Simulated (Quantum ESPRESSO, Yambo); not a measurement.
# Excitons of PbSe (Clausthalite): kernels and approximations, part 2 of 4

Wanted: excitons and ε₂ of PbSe (Clausthalite), with cost.

Quantum ESPRESSO 7.5 and Yambo 5.3.0; PBE and many-body steps on it, plane waves. Known limits of the many-body steps: not at the basis limit; model gap, bands may invert with spin-orbit coupling; mesh may overstate the screening; no spin-orbit coupling; coarse k mesh; bindings not settled in the k mesh.

So far. Step 4 (Screening and self-energy, 4×4×4 mesh, 107 bands …): The gap on the mesh goes from 0.30 eV to 0.32 eV, a correction of +0.02 eV. Step 5 (Empty states on the mesh, 4×4×4 mesh, 36 bands): On this mesh the gap is 0.298 eV.

## 7. Excitons

Light makes an electron and a hole together. The Bethe-Salpeter equation adds their screened attraction and their exchange, in a window of bands around the gap.

This step: Bethe-Salpeter equation on PBE with a scissors shift, plane waves, norm-conserving pseudopotentials.

File bse3.in:

```
optics
bss
bse
em1s
dipoles
rim_cut
RandQpts= 1000000
RandGvec= 1 RL
Chimod= "HARTREE"
BSKmod= "SEX"
BSEmod= "resonant"
BSSmod= "d"
BSENGexx= 20 Ry
BSENGBlk= 4 Ry
% BSEQptR
 1 | 1 |
%
% BSEBands
 21 | 27 |
%
% BEnRange
 0 | 3 | eV
%
% BDmRange
 0.1 | 0.1 | eV
%
BEnSteps= 61
% BLongDir
 1 | 0 | 0 |
%
% BndsRnXs
 14 | 36 |
%
NGsBlkXs= 4 Ry
% LongDrXs
 1 | 1 | 1 |
%
% KfnQP_E
 0.024 | 1.0 | 1.0 |
%
WRbsWF
FFTGvecs= 47 Ry
```

On the command line:

```sh
OMP_NUM_THREADS=1 mpirun -n 4 yambo -F bse3.in -J bse3 -C bse3 > bse3.log
```

Log:

```text
 Yambo, version 5.3.0

 [02] CORE Variables Setup
 =========================

  [... cell, symmetries and grids as in the set-up ...]

  [02.05] Energies & Occupations
  ==============================

  [X] === General ===
  [X] Electronic Temperature                        :  0.000000  0.000000 [eV K]
  [X] Bosonic    Temperature                        :  0.000000  0.000000 [eV K]
  [X] Finite Temperature mode                       : no
  [X] El. density                                   :  0.80221E+24 [cm-3]
  [X] Fermi Level                                   :  10.89615 [eV]

  [X] === Gaps and Widths ===
  [X] Conduction Band Min                           :  0.297511 [eV]
  [X] Valence Band Max                              :  0.000000 [eV]
  [X] Filled Bands                                  :  23
  [X] Empty Bands                                   :   24   36
  [X] Direct Gap                                    :  0.297511 [eV]
  [X] Direct Gap localized at k                     :  3
  [X] Indirect Gap                                  :  0.297511 [eV]
  [X] Indirect Gap between kpts                     :  3  3
  [X] Last valence band width                       :  3.231584 [eV]
  [X] 1st conduction band width                     :  4.417137 [eV]

 [03] Transferred momenta grid and indexing
 ==========================================

 [BZ sampling] Q-grid is User defined and/or read from the database

 IBZ Q-points                                      :   8
 BZ  Q-points                                      :   64

 K/Q-points units:
 rlu = crystal or reduced units; cc = cartesian coordinates; iku = interal k-units

 Q [1]          [rlu]:  0.000000  0.000000  0.000000
 Q [2]          [rlu]: -0.51579E-17 -0.51579E-17  0.25000
 Q [3]          [rlu]:  0.10316E-16  0.10316E-16 -0.50000
 Q [4]          [rlu]:  0.93036E-17  0.25000      0.25000
 Q [5]          [rlu]:  0.22598E-16  0.25000      0.50000
 Q [6]          [rlu]:  0.10316E-16  0.25000     -0.25000
 Q [7]          [rlu]: -0.18607E-16 -0.50000     -0.50000
 Q [8]          [rlu]:  0.250000 -0.500000 -0.250000

  [03.01] X + BSE indexes
  =======================

   [03.01.01] Sigma indexes
   ========================

 [04] Coloumb potential Random Integration (RIM)
 ===============================================

  [04.01] RIM initialization
  ==========================

  * Diagonal components only detected *

  8 x (sBL volume)        :  0.080128 [a.u.]
  sBZ random points       :  1000000
  Points outside the sBZ  :   7987327
  RL volume               :  0.641021 [a.u.]
  Integrated volume       :  0.642038 [a.u.]

  [04.02] RIM integrals
  =====================

  Gamma point sphere radius             :  0.078201 [a.u.]
  Points outside the sphere             :   799513
  [Int_sBZ(q=0) 1/q^2]*(Vol_sBZ)^(-1/3) =:  7.764325
                                 should be <:  7.795600

  Summary of Coulomb integrals for non-metallic bands |Q|[au] RIM/Bare

  Q [1] 0.100000E-4 0.995988 * Q [2] 0.235200 1.066323
  Q [4] 0.271586 1.065367 * Q [6] 0.384081 1.027419
  Q [5] 0.450374 1.020609 * Q [3] 0.470401 1.018019
  Q [7] 0.543172 1.014680 * Q [8] 0.607285 1.011727

 [WARNING] [BS] User bands 21-27 break level degeneracy

 [05] External/Internal QP corrections
 =====================================

 [QP_apply] Action to be applied: USER defined scissor

  [05.01]  QP corrections report
  ==============================

  [K+QP] === General ===
  [K+QP] Electronic Temperature                     :  0.000000  0.000000 [eV K]
  [K+QP] Bosonic    Temperature                     :  0.000000  0.000000 [eV K]
  [K+QP] Finite Temperature mode                    : no
  [K+QP] El. density                                :  0.80221E+24 [cm-3]
  [K+QP] Fermi Level                                :  0.000000 [eV]

  [K+QP] === Gaps and Widths ===
  [K+QP] Conduction Band Min                        :  0.321511 [eV]
  [K+QP] Valence Band Max                           :  0.000000 [eV]
[...]
[K+QP] Direct Gap                                 :  0.321511 [eV]
  [K+QP] Direct Gap localized at k                  :  3
  [K+QP] Indirect Gap                               :  0.321511 [eV]
  [K+QP] Indirect Gap between kpts                  :  3  3
  [K+QP] Last valence band width                    :  3.231584 [eV]
  [K+QP] 1st conduction band width                  :  4.417137 [eV]

  [coarse-grid] Minimum Bare Gap        [ev]:  0.297511
  [coarse-grid] Minimum Gap Correction  [ev]:  0.024000

  Eqp @ K [1]
  -207.6005 -147.0788 -147.0788 -147.0788 -139.7441  -81.4321  -81.4321  -81.4321
  -47.24929 -47.24929 -47.24735 -47.24735 -47.24735 -16.84039 -16.84039 -16.84039
  -16.83649 -16.83649 -13.59457  -6.30763  -1.87707  -1.87707  -1.87707   4.73865
   4.738647  4.738647  6.555481  6.555484  6.555492  8.214690  8.400259  9.044890
    9.04489  20.04645  20.04646  20.04647
  Eqp @ K [2]
  -207.6005 -147.0788 -147.0788 -147.0788 -139.7441  -81.4321  -81.4321  -81.4321
  -47.24927 -47.24927 -47.24734 -47.24732 -47.24732 -16.84949 -16.84949 -16.83861
[...]
12.34501  16.00385  16.03691  16.03691
  Eqp @ K [3]
[...]
16.13972  16.13972  17.63836  18.14254
  Eqp @ K [4]
[...]
15.12375  16.28507  16.28507  16.32778
  Eqp @ K [5]
[...]
14.34728  15.48014  16.66377  17.29331
  [... 2 further k-points ...]
  Eqp @ K [8]
[...]
-47.24930 -47.24924 -47.24731 -47.24731 -47.24724 -16.92796 -16.83700 -16.82803
  -16.82803 -16.79581 -12.13227  -8.01660  -4.22565  -4.22564  -0.79457   1.91782
    4.97895   4.97895   7.76124   7.76125  11.85272  12.72021  12.74734  13.63398
   13.63398  15.95376  16.55457  17.60478

 [06] Dipoles
 ============

  [06.01] Setup: observables and procedures
  =========================================

  [WARNING] [r,Vnl^pseudo] included in position and velocity dipoles.

  [WARNING] In case H contains other non local terms, these are neglected

 [07] Static Dielectric Matrix
 =============================

 [WR./bse3//ndb.em1s]------------------------------------------------------------
  Brillouin Zone Q/K grids (IBZ/BZ)                :    8   64    8   64
  RL vectors                                       :  2109 [WF]
  Coulomb cutoff potential                         : none
  Electronic Temperature                           :  0.000000 [K]
  Bosonic    Temperature                           :  0.000000 [K]
  Static diel. fun.  energies                      : Perdew, Burke & Ernzerhof(X)+Perdew, Burke & Ernzerhof(C)
  wavefunctions                                    : Perdew, Burke & Ernzerhof(X)+Perdew, Burke & Ernzerhof(C)
  Global Gauge                                     : length
  X matrix size                                    :   65
  X band range                                     :   14   36
  X e/h energy range                               : -1.000000 -1.000000 [eV]
  X Time ordering                                  : T
  X Hxc Kernel                                     : HARTREE
  X Drude frequency                                :  0.000000  0.000000
  X poles                                          :  100.0000 [o/o]
  RL vectors in the sum                            :  2109
  [r,Vnl] included                                 : yes
  Field direction                                  :  0.577350E-5  0.577350E-5  0.577350E-5
  BZ energy Double Grid                            : no
  BZ energy DbGd points                            : 0
  BZ Q point size factor                           : -1.000000
  X Optical Averaged directions                    : none

 [08] Bethe Salpeter Equation driver
 ===================================

  [08.01] Bethe Salpeter Equation @q1
  ===================================

   [08.01.01] Transition pre-analysis @q1
   ======================================

   [08.01.02] Transition Groups build-up @q1
   =========================================

   [BSK] Transition groups (total):  16
   [BSK] Size (resonant):   768
   [BSK]         (total):   768
   [BSK] N. of matrices :  1

   [08.01.03] Loading Dipoles @q1
   ==============================

   [08.01.04] Independent Particles properties @q1
   ===============================================

   ==========================================================

   [BSE] Exchange components :   609
   [BSE] Correlation components :   65  283

    [08.01.05.01] Screened interaction header I/O
    =============================================

    [08.01.05.02] Main kernel loop
    ==============================

    [08.01.05.03] Wave-Function Phases
    ==================================

    [BSE] WF phases found       :  30.91518 [o/o]

   [08.01.06] BSE solver(s) @q1
   ============================

   [08.01.07] Diago Solver @q1
   ===========================

 [11] Game Over & Game summary
```

This step gave:

```yaml
transitions_in_the_window: 768
direct_gap_of_the_transition_levels: 0.3215 eV
lowest_state: 0.3211 eV
first_strong_exciton_over_a_fiftieth_of_the_strongest_listed: 0.3247 eV
binding_of_the_lowest_state_below_the_direct_gap: 4.47e-4 eV
coulomb_term_of_one_mesh_cell: 0.03224 eV
```

The binding is 0.014 times the screened Coulomb term of one mesh cell (0.03 eV), so it is not shown settled.

The lowest state lies at 0.321 eV, 0.000 eV under the direct gap.

Lines within 3 meV are set at the lowest of them, and the highest group, which the list may cut short, is left out; lines within 3 meV are set at the lowest of them, and the highest group, which the list may cut short, is left out. Exciton lines, with heights relative to the strongest:

```
position (eV)  lines merged  strength, relative
        0.321             1                 0.0
        0.325             3                 100
        1.696             3                  55
        1.713             3                 0.0
        1.724             2                 0.0
        1.758             3                  30
        1.780             3                 0.0
```

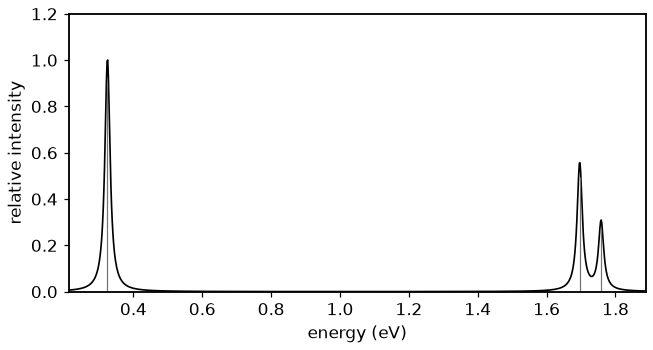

The exciton spectrum, broadened with Lorentzians of width 0.018 eV; bars mark the lines.

Field along x; broadening 0.1 eV; transition window only. Limits: finite bands, cutoff and mesh; mesh may overstate the screening; no spin-orbit coupling; exciton not shown settled in the k mesh. Table of ε₂ by photon energy; read off at these points:

```
photon energy (eV)   BSE  no electron-hole interaction
              0.00  13.5                          13.0
              0.20  59.0                          57.7
              0.30   141                           136
              0.35   141                           131
              0.55  25.7                          23.7
              0.70  11.4                          10.5
              0.90  6.60                          5.92
              1.05  6.00                          5.17
              1.25  7.86                          6.26
              1.40  13.6                          9.92
              1.60  57.2                          35.1
              1.70   117                          83.8
              1.75   110                          98.3
              1.95  24.7                          26.4
              2.10  20.2                          18.2
              2.30  13.2                          12.2
              2.45  12.9                          10.5
              2.65  46.4                          31.6
              2.70  50.1                          42.0
              2.80  32.3                          34.0
              2.95  45.3                          55.0
              3.00  38.5                          61.3
```

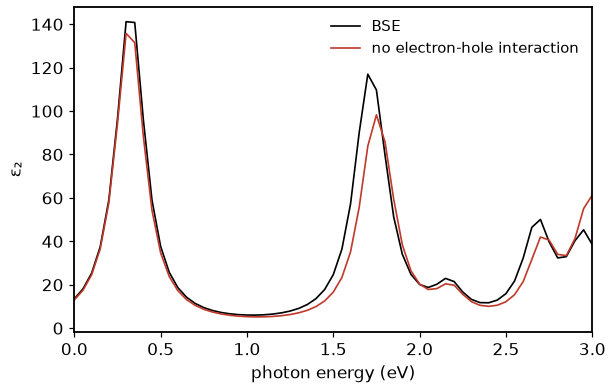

ε₂, plotted against photon energy.

The program warns that the window of bands cuts a degenerate level, which breaks the symmetry of states and spectrum.

## 8. Triplet (no exchange term)

bse4.in, as its differences from bse3.in of step 7:

```diff
@@ -12,3 +12,3 @@
 BSSmod= "d"
-BSENGexx= 20 Ry
+BSENGexx= 1 RL
 BSENGBlk= 4 Ry
```

On the command line:

```sh
OMP_NUM_THREADS=1 mpirun -n 4 yambo -F bse4.in -J bse4,bse3_W -C bse4 > bse4.log
```

Log:

```text
 Yambo, version 5.3.0

 [02] CORE Variables Setup
 =========================

  [... cell, symmetries and grids as in the set-up ...]

  [02.05] Energies & Occupations
  ==============================

  [X] === General ===
  [X] Electronic Temperature                        :  0.000000  0.000000 [eV K]
  [X] Bosonic    Temperature                        :  0.000000  0.000000 [eV K]
  [X] Finite Temperature mode                       : no
  [X] El. density                                   :  0.80221E+24 [cm-3]
  [X] Fermi Level                                   :  10.89615 [eV]

  [X] === Gaps and Widths ===
  [X] Conduction Band Min                           :  0.297511 [eV]
  [X] Valence Band Max                              :  0.000000 [eV]
  [X] Filled Bands                                  :  23
  [X] Empty Bands                                   :   24   36
  [X] Direct Gap                                    :  0.297511 [eV]
  [X] Direct Gap localized at k                     :  3
  [X] Indirect Gap                                  :  0.297511 [eV]
  [X] Indirect Gap between kpts                     :  3  3
  [X] Last valence band width                       :  3.231584 [eV]
  [X] 1st conduction band width                     :  4.417137 [eV]

 [03] Transferred momenta grid and indexing
 ==========================================

 IBZ Q-points                                      :   8
 BZ  Q-points                                      :   64

 K/Q-points units:
 rlu = crystal or reduced units; cc = cartesian coordinates; iku = interal k-units

 Q [1]          [rlu]:  0.000000  0.000000  0.000000
 Q [2]          [rlu]: -0.51579E-17 -0.51579E-17  0.25000
 Q [3]          [rlu]:  0.10316E-16  0.10316E-16 -0.50000
[...]
[K+QP] Empty Bands                                :   24   36
  [K+QP] Direct Gap                                 :  0.321511 [eV]
  [K+QP] Direct Gap localized at k                  :  3
  [K+QP] Indirect Gap                               :  0.321511 [eV]
  [K+QP] Indirect Gap between kpts                  :  3  3
  [K+QP] Last valence band width                    :  3.231584 [eV]
  [K+QP] 1st conduction band width                  :  4.417137 [eV]

  [coarse-grid] Minimum Bare Gap        [ev]:  0.297511
  [coarse-grid] Minimum Gap Correction  [ev]:  0.024000

  Eqp @ K [1]
  -207.6005 -147.0788 -147.0788 -147.0788 -139.7441  -81.4321  -81.4321  -81.4321
  -47.24929 -47.24929 -47.24735 -47.24735 -47.24735 -16.84039 -16.84039 -16.84039
  -16.83649 -16.83649 -13.59457  -6.30763  -1.87707  -1.87707  -1.87707   4.73865
[...]
9.04489  20.04645  20.04646  20.04647
  Eqp @ K [2]
[...]
12.34501  16.00385  16.03691  16.03691
  Eqp @ K [3]
[...]
16.13972  16.13972  17.63836  18.14254
  Eqp @ K [4]
[...]
15.12375  16.28507  16.28507  16.32778
  Eqp @ K [5]
[...]
14.34728  15.48014  16.66377  17.29331
  [... 2 further k-points ...]
  Eqp @ K [8]
[...]
-16.82803 -16.79581 -12.13227  -8.01660  -4.22565  -4.22564  -0.79457   1.91782
    4.97895   4.97895   7.76124   7.76125  11.85272  12.72021  12.74734  13.63398
   13.63398  15.95376  16.55457  17.60478

 [06] Dipoles
 ============

  [06.01] Setup: observables and procedures
  =========================================

  [WARNING] [r,Vnl^pseudo] included in position and velocity dipoles.

  [WARNING] In case H contains other non local terms, these are neglected

 [07] Static Dielectric Matrix
 =============================

    [08.01.05.02] Main kernel loop
    ==============================

    [08.01.05.03] Wave-Function Phases
    ==================================

    [BSE] WF phases found       :  30.91518 [o/o]

   [08.01.06] BSE solver(s) @q1
   ============================

   [08.01.07] Diago Solver @q1
   ===========================

 [11] Game Over & Game summary
```

The lowest triplet lies at 0.294 eV; without spin-orbit coupling triplets are dark, so no spectrum is read.

The program warns that the window of bands cuts a degenerate level, which breaks the symmetry of states and spectrum.

## 9. Empty states on the mesh, 6×6×6 mesh, 36 bands

This step: Quantum ESPRESSO 7.5; DFT, PBE, plane waves, norm-conserving pseudopotentials.

File pw.in:

```
&control
  calculation = 'nscf'
  prefix = 'x'
  outdir = 'o'
  pseudo_dir = 'pseudo'
/
&system
  ibrav = 0
  nat = 2
  ntyp = 2
  ecutwfc = 104.0
  nbnd = 36
  force_symmorphic = .true.
/
&electrons
  conv_thr = 1e-9
  electron_maxstep = 80
  diago_full_acc = .true.
  diago_thr_init = 5e-6
/
ATOMIC_SPECIES
  Pb 207.2 Pb.upf
  Se 78.971 Se.upf
CELL_PARAMETERS angstrom
  -0.0000000000 3.0606500000 3.0606500000
  3.0606500000 -0.0000000000 3.0606500000
  3.0606500000 3.0606500000 -0.0000000000
ATOMIC_POSITIONS crystal
  Pb 0.0000000000 0.0000000000 0.0000000000
  Se 0.5000000000 0.5000000000 0.5000000000
K_POINTS automatic
  6 6 6 0 0 0
```

On the command line:

```sh
OMP_NUM_THREADS=1 mpirun -n 4 pw.x -nk 4 -in pw.in > pw.out
```

Log:

```text
[banner, memory and clock lines left out]
Program PWSCF v.7.5 starts

     Atomic positions and unit cell read from directory:
     o/x.save/

     Message from routine setup:
     using ibrav=0 with symmetry is DISCOURAGED, use correct ibrav instead

     G-vector sticks info

     bravais-lattice index     =            0
     lattice parameter (alat)  =       8.1795  a.u.
     unit-cell volume          =     386.9614 (a.u.)^3
     number of atoms/cell      =            2
     number of atomic types    =            2
     number of electrons       =        46.00
[...]
21.4373  28.3538  28.6701  28.6701

          k = 0.2357 0.2357-0.2357 (  6952 PWs)   bands (ev):

  -196.7043-136.1826-136.1826-136.1826-128.8480 -70.5360 -70.5359 -70.5359
[...]
-5.9190  -5.9190  -1.9786   2.7264   9.2882   9.2882  10.2250  12.2436
    13.1815  13.1815  17.9992  19.4646  19.4646  22.7298  24.1897  24.1897
    24.7635  25.4379  25.4379  26.9041

          k =-0.3536-0.3536 0.3536 (  6934 PWs)   bands (ev):

     [... further k-points ...]

     highest occupied, lowest unoccupied level (ev):    10.8961   11.1937

     XML data file, pseudopotentials, collected wavefunctions
```

Wall time 5.8 s (4 MPI ranks); peak memory 0.32 GiB; 23 s of CPU time.

Numbers from this step:

* gap: 0.2975 eV
* k of the valence top: 0, 0, -0.5
* k of the conduction bottom: 0, 0, -0.5
* least direct gap: 0.2975 eV
* k points computed: 16
* lowest point of the top converged band, above the valence top: 15.02 eV

On this mesh the gap is 0.298 eV.

## 10. Conversion and set-up

This step: Yambo 5.3.0; conversion and set-up on PBE, plane waves, norm-conserving pseudopotentials.

On the command line:

```sh
(cd o/x.save; p2y > p2y.log; mv SAVE ../..); yambo > setup.log
```

Log:

```text
 Yambo, version 5.3.0

 [02] CORE Variables Setup
 =========================

  [02.01] Unit cells
  ==================

  Cell kind             :  FCC
  Atoms in the cell     :  Pb  Se
  number of Pb atoms    :  1
  number of Se atoms    :  1

  List of atomic masses
  Mass of Pb    :  207.2000
  Mass of Se    :  78.97100

  List of atomic coordinates    : [cc]
  Pb1       :  0.000000  0.000000  0.000000  order 1
  Se1       :  5.783790  5.783790  5.783790  order 2

  Alat factors          :  5.783790  5.783790  5.783790 [a.u.]
  Direct lattice volume :  386.9614 [a.u.]
[...]
Q [ 1]         [rlu]:  0.000000  0.000000  0.000000
 Q [ 2]         [rlu]:  0.89685E-17 -0.18787E-16  0.16667
 Q [ 3]         [rlu]:  0.17937E-16 -0.37574E-16  0.33333
[...]
Q [ 8]         [rlu]:  0.10316E-16  0.16667     -0.33333
 Q [ 9]         [rlu]:  0.98185E-17  0.16667     -0.16667
 Q [10]         [rlu]:  0.12405E-16  0.33333      0.33333
     [... 4 further rows ...]
 Q [15]         [rlu]:  0.166667  0.333333 -0.333333
 Q [16]         [rlu]:  0.166667 -0.500000 -0.333333

  [03.01] X indexes
  =================

   [03.01.01] Sigma indexes
   ========================

 [06] Game Over & Game summary
```

(Continued in part 3 of 4.)

[Paths, hosts, dates, memory and timing lines, banners, echoed tables and standing remarks are left out of the program output.]

[Logs are printed without paths, hosts, clocks, repeated set-up lines and the standing remarks that a program may print on its own settings, such as how far it seeks lower states.]

[Runs of the session that timed out or met a known fault of the program may be left out.]

[Hosts, paths, dates, database ids (printed as entryN), source tags and the programs' standing remarks are cut or masked in the printed files.]
